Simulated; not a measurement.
# Ca2HO2: the cost of one run

Method: DFT LDA, scalar-relativistic, plane waves, PAW.

The COD cell was measured well above room temperature, so it is larger than a cold one.

3 further runs of the same task are left out: 1 that didn't finish, 2 set aside as unsound or not needed.

## Step 1: The system as given

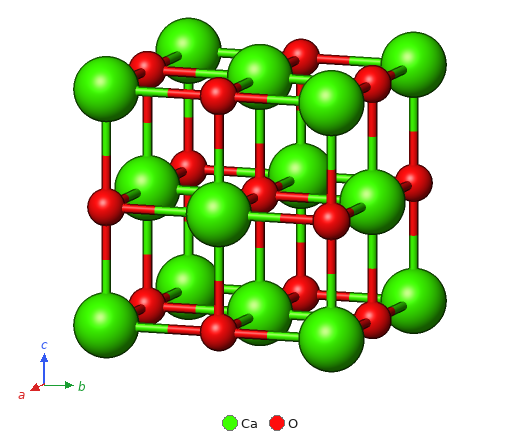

The starting structure, seen slightly off an axis (calcium green, oxygen red). Atoms on the faces are drawn again on the opposite ones. The cell drawn here is the conventional one.

Coordinates:

```xyz
2
Lattice="0.0000 2.4490 2.4490 2.4490 0.0000 2.4490 2.4490 2.4490 0.0000" Properties=species:S:1:pos:R:3 pbc="T T T"
Ca    0.0000    0.0000    0.0000
O     2.4490    2.4490    2.4490
```

The structure comes from the Crystallography Open Database.

## Step 9: Plan of the scan

Atoms count from 1 in the order of the input.

H is moved over the surface cell; relaxed at each place: the height of the adsorbate's atoms; substrate rigid; the origin of the map has the adsorbate above Ca4.

First coordinate, position of H5 along the first surface vector, from above Ca4: 6 values from 0.000 to 0.833, periodic. Second coordinate, position of H5 along the second surface vector, from above Ca4: 6 values from 0.000 to 0.833, periodic.

Relaxed at each point: the height of the adsorbate's atoms; substrate rigid. Points are written as (first, second).

The two vectors of the plane (Å): (3.329, 0.000, 0.000); (-1.665, 2.883, 0.000).

(The set-up runs are not shown.)

## Step 10: Grid point (0/6, 0/6) of the map's two axes

Contents of input.yaml:

```yaml
crystal:
  lattice:
    - [3.3291210616, 0.0, 0.0]
    - [-1.6645605308, 2.8831034116, 0.0]
    - [0.0, 0.0, 19.6554098218]
  atoms:
    - { symbol: O, position: [0.3333333333, 0.6666666667, 0.2035063138] }
    - { symbol: Ca, position: [0.6666666667, 0.3333333333, 0.2726530778] }
    - { symbol: O, position: [0.0, 0.0, 0.3640735492] }
    - { symbol: Ca, position: [0.3333333333, 0.6666666667, 0.4149193477] }
    - { symbol: H, position: [0.3333333333, 0.6666666667, 0.5207426309], spin: 1.0 }
basis:
  ecutwfc: 420
kpoints:
  mp_grid: { grid: [9, 9, 1] }
hamiltonian:
  xc: lda
scf:
  occupations: { method: gaussian, width: 0.05 }
output:
  forces: true
  eigenvalues: true
  populations: true
magnetization:
  spin_polarized: true
relax:
  adjacent_minimum: "off"
  f_tol: 0.025
  max_steps: 16
  constraints: [{ sites: [0, 1, 2, 3] }, { sites: [4], fix: xy }]
efield:
  axis: 3
  dipole_correction: true
  ramp_width: 0.04
```

Command:

```console
$ dft run input.yaml --threads 1 --pin off --max-ram 3072MiB --backend cpu --events-out ev --progress --plain --runs-dir out
```

**Question.** How long does this run take on 1 thread of Intel Xeon 6975P-C (Granite Rapids), shared host, and how much memory does it need?

About 23 s, with a peak of 0.44 GiB.
